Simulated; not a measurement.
# CH$_{6}$AsNO (charge +1): single-point calculation

System: CH$_{6}$AsNO, charge +1, multiplicity 6.
Method: UKS HSE06/cc-pVDZ.

Some settings of this run were made unusual or wrong on purpose. The geometry comes from this level: PBE0-D4/def2-TZVP.

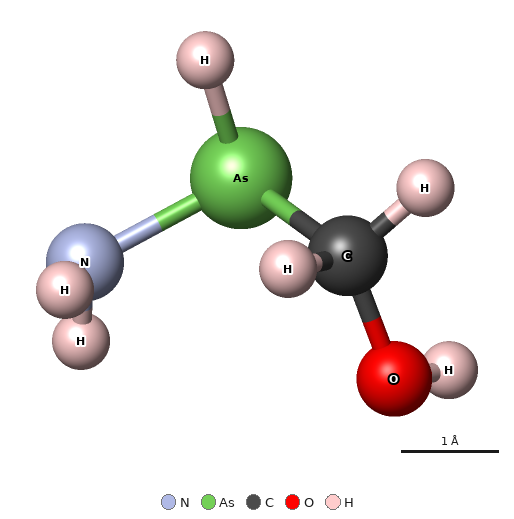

Fig. 1: The structure (ball-and-stick view, seen at a tilt). Bond lengths as drawn: As–C 1.99 Å, As–H 1.53 Å, As–N 1.85 Å, C–H 1.09 to 1.10 Å, C–O 1.41 Å, H–N 1.01 Å and H–O 0.96 Å.

## The input
```yaml
crystal:
  periodic: [false, false, false]
  atoms:
    - {symbol: N, position_ang: [-1.087372, 1.523434, 0.361928]}
    - {symbol: As, position_ang: [0.643205, 1.036933, -0.066597]}
    - {symbol: C, position_ang: [0.555576, -0.949858, -0.012089]}
    - {symbol: O, position_ang: [-0.031201, -1.481854, -1.177245]}
    - {symbol: H, position_ang: [-1.567537, 0.867845, 0.965318]}
    - {symbol: H, position_ang: [-1.637462, 1.653637, -0.475822]}
    - {symbol: H, position_ang: [1.195399, 1.139766, 1.353454]}
    - {symbol: H, position_ang: [1.570051, -1.335188, 0.161146]}
    - {symbol: H, position_ang: [-0.070326, -1.264668, 0.825030]}
    - {symbol: H, position_ang: [0.512666, -1.241148, -1.932223]}
basis:
  gaussian: {orbitals: cc-pVDZ, final_grid: {core_spheres: 8, valence_spheres: 7, degree: 23}}
total_charge: 1
magnetization: {spin_polarized: true, initial_magnetization: 5}
hamiltonian: {xc: {name: HSE06}}
scf: {lower_state_search: full}
```

Command:
```bash
dft run in.yaml --threads 4 --pin off --events-out ev --progress --plain --max-ram 10444MiB
```

## Output
```
Functional definition: HSE06
  name "HSE06"
  cite "Heyd, Scuseria & Ernzerhof, J. Chem. Phys. 118, 8207 (2003) doi:10.1063/1.1564060"
  cite "Krukau, Vydrov, Izmaylov & Scuseria, J. Chem. Phys. 125, 224106 (2006) doi:10.1063/1.2404663"
  cite "Heyd & Scuseria, J. Chem. Phys. 120, 7274 (2004) doi:10.1063/1.1668634"
  cite "Ernzerhof & Perdew, J. Chem. Phys. 109, 3313 (1998) doi:10.1063/1.476928"
  cite "Perdew, Burke & Ernzerhof, Phys. Rev. Lett. 77, 3865 (1996) doi:10.1103/PhysRevLett.77.3865"
  parent pbe
  parameter a = 0.25
  parameter omega = 0.11/bohr
  # The whole range is PBE's own exchange, as in plane waves. The composition of these papers is wPBEh.
  exchange = pbe_x - a*pbe_x_sr(omega) + a*exact_x_sr(omega)
  correlation = pbe_c
982 factors; integrals over basis functions are off by at most 1.2e-3 eV
88 factors; integrals over basis functions are off by at most 2.9e-7 eV
mean field evaluation 1: about -65456.2886 eV, gradient 6.4e1 eV
mean field evaluation 2: about -65456.5596 eV, gradient 6.3e1 eV
mean field evaluation 4: about -65466.2628 eV, gradient 4.4e1 eV
mean field evaluation 8: about -65478.5726 eV, gradient 3.6e0 eV
mean field evaluation 16: about -65478.6804 eV, gradient 3.1e-2 eV
mean field evaluation 32: about -65478.4248 eV, gradient 1.7e0 eV
mean field evaluation 64: about -65470.2124 eV, gradient 5.3e0 eV
mean field evaluation 96: about -65301.6658 eV, gradient 1.7e2 eV
mean field evaluation 128: about -65435.7776 eV, gradient 8.0e1 eV
mean field evaluation 160: about -65478.4569 eV, gradient 1.0e0 eV
mean field evaluation 192: about -65478.6800 eV, gradient 2.0e-1 eV
mean field evaluation 224: about -65478.6804 eV, gradient 1.3e-2 eV
mean field evaluation 256: about -65478.6804 eV, gradient 5.0e-4 eV
mean field evaluation 288: about -65478.6804 eV, gradient 8.6e-5 eV
mean field evaluation 320: about -65340.7720 eV, gradient 1.5e2 eV
mean field -65478.68039461 eV, -2406.2971214583 hartree, gradient 4.9e-5 eV, S^2 8.759481; 10 other end points of the search recorded, 0 dependent functions left out
reference -65478.68043354 eV, -2406.2971228889 hartree; 32, 27 occupied and 67, 72 virtual orbitals, 982 factors
Total energy: -65478.68043354 eV, -2406.2971228889 hartree
```

## What the run reported

- outcome: converged
- total energy: −65478.6804 eV
- ⟨S²⟩: 8.759
- SCF solution under orbital rotations: stable
- hardware: 4 threads of Intel Xeon @ 2.50GHz, 15 GiB of memory available, shared host
- wall time: 14 s (CPU time 50 s)
- peak memory: 0.47 GiB

This input holds a deliberate fault: spin. The run converged all the same; its numbers are those of the faulty input and shouldn't be used.
